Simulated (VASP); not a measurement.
# A VASP study of ZrO2 (r2SCAN): structure first, properties next, part 2 of 4

What structure does ZrO2 take at this level, and what are its properties? The start is a cell from a database of measured crystal structures.

VASP 6.6.1; r2SCAN; plane waves and PAW (Zr_sv, O).

So far, gap on the k-mesh (eV): step 2 (relaxing cell and atoms (r2SCAN)) 4.58. The relaxed cell has a = 3.603, c = 5.229 Å (conventional setting).

### 3. Second relaxation

A relaxation keeps the plane waves of the cell it began with, so it is repeated from the new cell, on a basis made for it.

INCAR reads:

```
SYSTEM = ZrO2
PREC = Accurate
ENCUT = 520
EDIFF = 1E-06
NELM = 100
ISMEAR = 0
SIGMA = 0.05
LREAL = .FALSE.
ALGO = Normal
METAGGA = R2SCAN
LASPH = .TRUE.
NBANDS = 30
LORBIT = 11
LWAVE = .FALSE.
LCHARG = .FALSE.
KPAR = 4
IBRION = 2
NSW = 60
ISIF = 3
EDIFFG = -0.01
```

POSCAR reads:

```
ZrO2
1.0
    3.6029588890      0.0000000000      0.0000000000
    0.0000000000      3.6029588890      0.0000000000
    0.0000000000      0.0000000000      5.2287154994
Zr O
2 4
Direct
    0.0000000000      0.0000000000      0.0000000000
    0.5000000000      0.5000000000      0.5000000000
    0.0000000000      0.5000000000      0.1974611518
    0.0000000000      0.5000000000      0.6974611518
    0.5000000000      0.0000000000      0.3025388482
    0.5000000000      0.0000000000      0.8025388482
```

KPOINTS reads:

```
Automatic mesh
0
Gamma
5 5 4
0 0 0
```

PAW data sets: Zr_sv and O (PBE family, release 64).

Command:

```bash
mpirun -np 4 vasp_std
```

The log of the run:

```text
[banner, memory and clock lines left out]
running    4 mpi-ranks, on    1 nodes
 distrk:  each k-point on    1 cores,    4 groups
 distr:  one band on    1 cores,    1 groups

 POSCAR found type information on POSCAR ZrO
 POSCAR found :  2 types and       6 ions
 [... a notice as in an earlier step ...]

 LDA part: xc-table for (None), standard interpolation
 POSCAR, INCAR and KPOINTS ok, starting setup
 FFT: planning ... GRIDC
 FFT: planning ... GRID_SOFT
 FFT: planning ... GRID
 WAVECAR not read
 entering main loop
       N       E                     dE             d eps       ncg     rms          rms(c)
DAV:   1     0.400950819399E+03    0.40095E+03   -0.28116E+04  1080   0.167E+03
DAV:   2    -0.923545040427E+02   -0.49331E+03   -0.47728E+03  1438   0.451E+02
DAV:   3    -0.121348641510E+03   -0.28994E+02   -0.28849E+02  1600   0.103E+02
DAV:   4    -0.123493697670E+03   -0.21451E+01   -0.21413E+01  1754   0.208E+01
DAV:   5    -0.123532250800E+03   -0.38553E-01   -0.38552E-01  1376   0.235E+00    0.375E+01
DAV:   6    -0.913528129630E+02    0.32179E+02   -0.38244E+01  1306   0.467E+01    0.126E+01
DAV:   7    -0.918288585800E+02   -0.47605E+00   -0.39708E+00  1428   0.120E+01    0.564E+00
DAV:   8    -0.920442444303E+02   -0.21539E+00   -0.21198E+00  1212   0.859E+00    0.282E+00
DAV:   9    -0.918818629342E+02    0.16238E+00   -0.68448E-01  1520   0.470E+00    0.408E-01
DAV:  10    -0.918842759930E+02   -0.24131E-02   -0.49425E-02  1526   0.109E+00    0.274E-01
DAV:  11    -0.918850374647E+02   -0.76147E-03   -0.25492E-03  1386   0.419E-01    0.181E-01
DAV:  12    -0.918845618596E+02    0.47561E-03   -0.20385E-03  1278   0.237E-01    0.334E-02
DAV:  13    -0.918845518340E+02    0.10026E-04   -0.13530E-04  1398   0.656E-02    0.655E-03
DAV:  14    -0.918845531562E+02   -0.13223E-05   -0.52198E-06  1388   0.148E-02    0.692E-03
DAV:  15    -0.918845527264E+02    0.42978E-06   -0.21888E-06  1032   0.102E-02
   1 F= -.91884553E+02 E0= -.91884553E+02  d E =-.918846E+02
 curvature:   0.00 expect dE= 0.000E+00 dE for cont linesearch  0.000E+00
 trial: gam= 0.00000 g(F)=  0.216E-06 g(S)=  0.272E-04 ort = 0.000E+00 (trialstep = 0.100E+01)
 search vector abs. value=  0.274E-04
 reached required accuracy - stopping structural energy minimisation
```

Run time: 44 s. Hardware: 4 MPI ranks of Intel Xeon Platinum 8259CL at 2.50GHz (Skylake/Cascade Lake), shared host; peak memory 0.71 GiB.

OUTCAR, selected parts (step 3):

```text
  LATTYP: Found a simple tetragonal cell.
 ALAT       =     3.6029588890
 C/A-ratio  =     1.4512281879

 Found     18 irreducible k-points:

   ENCUT  =  520.0 eV  38.22 Ry    6.18 a.u.   6.70  6.70  9.72*2*pi/ulx,y,z

   NELECT =      48.0000    total number of electrons

 E-fermi :   6.1888

 k-point     1 :       0.0000    0.0000    0.0000
  band No.  band energies     occupation
    ...
     20       4.6285      2.00000
     21       5.2452      2.00000
     22       5.7924      2.00000
     23       5.8421      2.00000
     24       5.8421      2.00000
     25      10.5247      0.00000
     26      11.0207      0.00000
     27      11.7164      0.00000
     28      11.7754      0.00000
     29      13.1262      0.00000
    ...

 k-point     2 :       0.2000    0.0000    0.0000
  band No.  band energies     occupation
    ...
     20       4.4265      2.00000
     21       5.2054      2.00000
     22       5.2303      2.00000
     23       5.7043      2.00000
     24       5.8757      2.00000
     25      11.0832      0.00000
     26      11.1734      0.00000
     27      11.5078      0.00000
     28      11.7617      0.00000
     29      13.3707      0.00000
    ...

  Total        0.0135264      0.0135264     -0.0549198      0.0000000      0.0000000      0.0000000
  in kB        0.3192861      0.3192861     -1.2963609      0.0000000      0.0000000      0.0000000
  external PRESSURE =      -0.2192629 kB  Pullay stress =       0.0000000 kB

  energy-cutoff  :      520.00
  volume of cell :       67.88
      direct lattice vectors                 reciprocal lattice vectors
     3.602958889  0.000000000  0.000000000     0.277549656  0.000000000  0.000000000
     0.000000000  3.602958889  0.000000000     0.000000000  0.277549656  0.000000000
     0.000000000  0.000000000  5.228715499     0.000000000  0.000000000  0.191251561

 POSITION                                       TOTAL-FORCE (eV/Angst)
 -----------------------------------------------------------------------------------
      0.00000      0.00000      0.00000        -0.000000      0.000000      0.000000
      1.80148      1.80148      2.61436         0.000000      0.000000      0.000000
      0.00000      1.80148      1.03247         0.000000     -0.000000      0.001058
      0.00000      1.80148      3.64683        -0.000000      0.000000      0.001058
      1.80148      0.00000      1.58189        -0.000000      0.000000     -0.001058
      1.80148      0.00000      4.19625        -0.000000      0.000000     -0.001058
 -----------------------------------------------------------------------------------
    total drift:                                0.000000      0.000000      0.000000

  FREE ENERGIE OF THE ION-ELECTRON SYSTEM (eV)
  ---------------------------------------------------
  free  energy   TOTEN  =       -91.8845527264 eV

  energy  without entropy=      -91.8845527264  energy(sigma->0) =      -91.88455273

 total charge
# of ion       s       p       d       tot
------------------------------------------
    1        2.170   6.049   1.310   9.529
    2        2.170   6.049   1.310   9.529
    3        1.571   3.562   0.000   5.133
    4        1.571   3.562   0.000   5.133
    5        1.571   3.562   0.000   5.133
    6        1.571   3.562   0.000   5.133
--------------------------------------------------
tot         10.622  26.347   2.620  39.590

[... 6 parts as in an earlier step ...]

[... 6 further parts left out ...]
```

Little changed from the start: no atom moved by 0.005 Å and no cell edge by 0.1 %.

Numbers from this step:

```yaml
free_energy_toten: -91.8846 eV
fermi_energy: 6.189 eV
pressure: -0.02193 GPa
scf_cycles_over_all_ionic_steps: 15
least_direct_gap_on_the_k_mesh: 4.683 eV
```

It ends with a largest force of 0.001 eV/Å and a pressure of -0.02 GPa. The volume moved by under 0.01 %: the run met its threshold at the first step.

### 4. Density, ELF and potential (r2SCAN)

The relaxed cell gets a fresh self-consistent run, on a basis set for its own volume, to fix the density and to check the remaining stress.

Changes to INCAR since step 3:

```diff
@@ -14,7 +14,5 @@
 LWAVE = .FALSE.
-LCHARG = .FALSE.
-KPAR = 4
-IBRION = 2
-NSW = 60
-ISIF = 3
-EDIFFG = -0.01
+LCHARG = .TRUE.
+ISIF = 2
+LELF = .TRUE.
+LVHAR = .TRUE.
```

POSCAR is that of step 3.

KPOINTS is that of step 3.

Command:

```bash
mpirun -np 4 vasp_std
```

The log of the run:

```text
[banner, memory and clock lines left out]
running    4 mpi-ranks, on    1 nodes
 distrk:  each k-point on    4 cores,    1 groups
 distr:  one band on    1 cores,    4 groups

 POSCAR found type information on POSCAR ZrO
 POSCAR found :  2 types and       6 ions
 [... a notice as in an earlier step ...]

 LDA part: xc-table for (None), standard interpolation
|                                                                             |
|           W    W    AA    RRRRR   N    N  II  N    N   GGGG   !!!           |
|           W    W   A  A   R    R  NN   N  II  NN   N  G    G  !!!           |
|           W    W  A    A  R    R  N N  N  II  N N  N  G       !!!           |
|           W WW W  AAAAAA  RRRRR   N  N N  II  N  N N  G  GGG   !            |
|           WW  WW  A    A  R   R   N   NN  II  N   NN  G    G                |
|           W    W  A    A  R    R  N    N  II  N    N   GGGG   !!!           |
|                                                                             |
|     The number of bands has been changed from the values supplied in        |
|     The orbitals not found in the WAVECAR file will be initialized with     |
|     random numbers, which is usually adequate. For correlated               |
|     calculations, however, you should redo the groundstate calculation.     |
|     I found NBANDS = 30. Now, NBANDS = 32.                                  |
|                                                                             |

 POSCAR, INCAR and KPOINTS ok, starting setup
 FFT: planning ... GRIDC
 FFT: planning ... GRID_SOFT
 FFT: planning ... GRID
 WAVECAR not read
 entering main loop
       N       E                     dE             d eps       ncg     rms          rms(c)
DAV:   1     0.390604016228E+03    0.39060E+03   -0.28118E+04  1152   0.157E+03
DAV:   2    -0.919985185506E+02   -0.48260E+03   -0.46533E+03  1528   0.426E+02
DAV:   3    -0.121464033739E+03   -0.29466E+02   -0.29266E+02  1720   0.982E+01
DAV:   4    -0.123499860159E+03   -0.20358E+01   -0.20323E+01  1792   0.195E+01
DAV:   5    -0.123532312886E+03   -0.32453E-01   -0.32452E-01  1560   0.222E+00    0.375E+01
DAV:   6    -0.913530658052E+02    0.32179E+02   -0.33268E+01  1408   0.437E+01    0.116E+01
DAV:   7    -0.918279915509E+02   -0.47493E+00   -0.34520E+00  1504   0.110E+01    0.621E+00
DAV:   8    -0.920879774609E+02   -0.25999E+00   -0.21403E+00  1256   0.871E+00    0.335E+00
DAV:   9    -0.918848139602E+02    0.20316E+00   -0.75126E-01  1608   0.492E+00    0.650E-01
DAV:  10    -0.918841109271E+02    0.70303E-03   -0.23956E-02  1576   0.811E-01    0.346E-01
DAV:  11    -0.918856788391E+02   -0.15679E-02   -0.18910E-02  1344   0.805E-01    0.278E-01
DAV:  12    -0.918845647856E+02    0.11141E-02   -0.49610E-03  1344   0.393E-01    0.457E-02
DAV:  13    -0.918845528773E+02    0.11908E-04   -0.11550E-04  1408   0.813E-02    0.103E-02
DAV:  14    -0.918845520118E+02    0.86554E-06   -0.69002E-06  1464   0.178E-02
   1 F= -.91884552E+02 E0= -.91884552E+02  d E =-.116790E-10
```

Wall time 42 s (4 MPI ranks); peak memory 0.5 GiB; 2.4 min of CPU time.

From OUTCAR (step 4):

```text
 Found     18 irreducible k-points:

   k-points           NKPTS =     18   k-points in BZ     NKDIM =     18   number of bands    NBANDS=     32

   NELECT =      48.0000    total number of electrons

 E-fermi :   6.1558

 k-point     1 :       0.0000    0.0000    0.0000
  band No.  band energies     occupation
    ...
     20       4.6289      2.00000
     21       5.2457      2.00000
     22       5.7930      2.00000
     23       5.8427      2.00000
     24       5.8427      2.00000
     25      10.5243      0.00000
     26      11.0206      0.00000
     27      11.7159      0.00000
     28      11.7752      0.00000
     29      13.1260      0.00000
    ...

 k-point     2 :       0.2000    0.0000    0.0000
  band No.  band energies     occupation
    ...
     20       4.4269      2.00000
     21       5.2058      2.00000
     22       5.2308      2.00000
     23       5.7049      2.00000
     24       5.8763      2.00000
     25      11.0829      0.00000
     26      11.1733      0.00000
     27      11.5076      0.00000
     28      11.7613      0.00000
     29      13.3704      0.00000
    ...

  Total        0.0065121      0.0065121     -0.0612502      0.0000000      0.0000000      0.0000000
  in kB        0.1537165      0.1537165     -1.4457885      0.0000000      0.0000000      0.0000000
  external PRESSURE =      -0.3794518 kB  Pullay stress =       0.0000000 kB

 POSITION                                       TOTAL-FORCE (eV/Angst)
 -----------------------------------------------------------------------------------
      0.00000      0.00000      0.00000         0.000000     -0.000000     -0.000000
      1.80148      1.80148      2.61436        -0.000000      0.000000     -0.000000
      0.00000      1.80148      1.03247         0.000000     -0.000000      0.000792
      0.00000      1.80148      3.64683         0.000000     -0.000000      0.000792
      1.80148      0.00000      1.58189         0.000000      0.000000     -0.000792
      1.80148      0.00000      4.19625         0.000000     -0.000000     -0.000792
 -----------------------------------------------------------------------------------
    total drift:                                0.000000      0.000000      0.000000

  FREE ENERGIE OF THE ION-ELECTRON SYSTEM (eV)
  ---------------------------------------------------
  free  energy   TOTEN  =       -91.8845520118 eV

  energy  without entropy=      -91.8845520118  energy(sigma->0) =      -91.88455201

 total charge
# of ion       s       p       d       tot
------------------------------------------
    1        2.170   6.049   1.310   9.529
    2        2.170   6.049   1.310   9.529
    3        1.571   3.562   0.000   5.133
    4        1.571   3.562   0.000   5.133
    5        1.571   3.562   0.000   5.133
    6        1.571   3.562   0.000   5.133
--------------------------------------------------
tot         10.622  26.347   2.621  39.590

[... 8 parts as in an earlier step ...]

[... 5 further parts left out ...]
```

This step gave:

```yaml
scf_cycles: 14
bands: 32
fermi_energy: 6.156 eV
pressure: -0.03795 GPa
gap_on_the_k_mesh: 4.583 eV
least_direct_gap_on_the_k_mesh: 4.682 eV
```

Valence electrons inside each PAW sphere by angular momentum. Sphere charges, by row:

| atom | s (e) | p (e) | d (e) | tot (e) |
| --- | --- | --- | --- | --- |
| Zr1 | 2.17 | 6.049 | 1.31 | 9.529 |
| Zr2 | 2.17 | 6.049 | 1.31 | 9.529 |
| O3 | 1.571 | 3.562 | 0 | 5.133 |
| O4 | 1.571 | 3.562 | 0 | 5.133 |
| O5 | 1.571 | 3.562 | 0 | 5.133 |
| O6 | 1.571 | 3.562 | 0 | 5.133 |

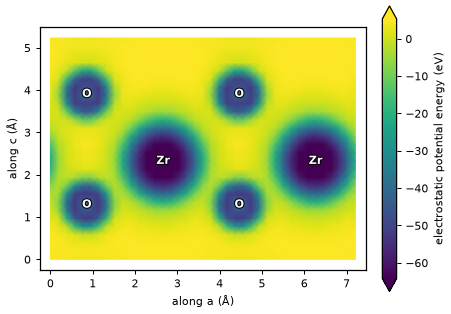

Electrostatic potential energy in the ac plane at fractional y = 0.000, with atoms of Zr and O within 0.2 Å of it. With pseudopotentials it is smooth inside the atoms' cores, unlike the true potential. The map starts off the cell's origin, so that atoms lie inside it.

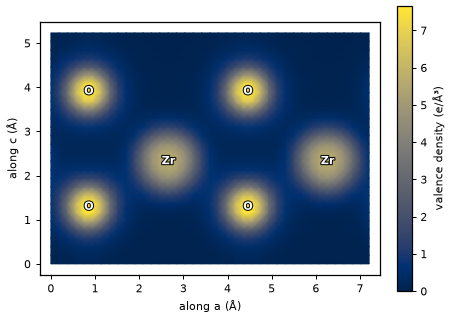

Valence density in the ac plane at fractional y = 0.000, with atoms of Zr and O within 0.2 Å of it. It is the smooth field of the valence electrons, not physical close to the nuclei. The map starts off the cell's origin, so that atoms lie inside it.

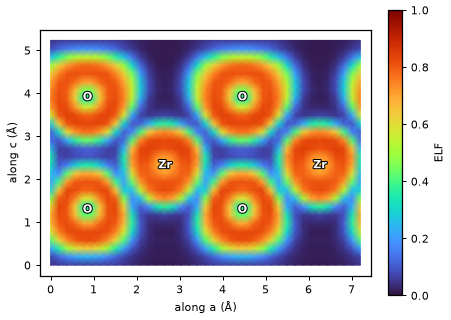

ELF in the ac plane at fractional y = 0.000, with atoms of Zr and O within 0.2 Å of it. It is the smooth field of the valence electrons, not physical close to the nuclei. The map starts off the cell's origin, so that atoms lie inside it.

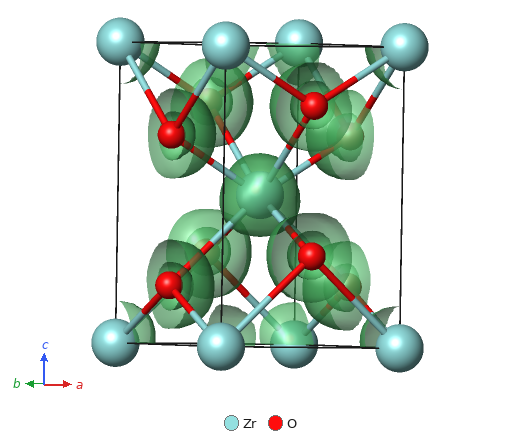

Surface of ELF = 0.77.

In this run the pressure is -0.04 GPa, small enough to go on.

(Part 2 of 4 ends here.)

[Lines on the potential files, build, host, timing and source positions are cut from VASP's logs without a mark.]

[Logs are printed without paths, hosts, clocks, repeated set-up lines and the standing remarks that a program may print on its own settings, such as how far it seeks lower states.]

[Hosts, paths, dates, database ids (printed as entryN), source tags and the programs' standing remarks are cut or masked in the printed files.]

[A measured line is paired with the nearest computed mode of its activity, which favours agreement.]

[In band tables of VASP the shares of atoms and orbitals are scaled to a sum of 1 inside the atoms' spheres.]
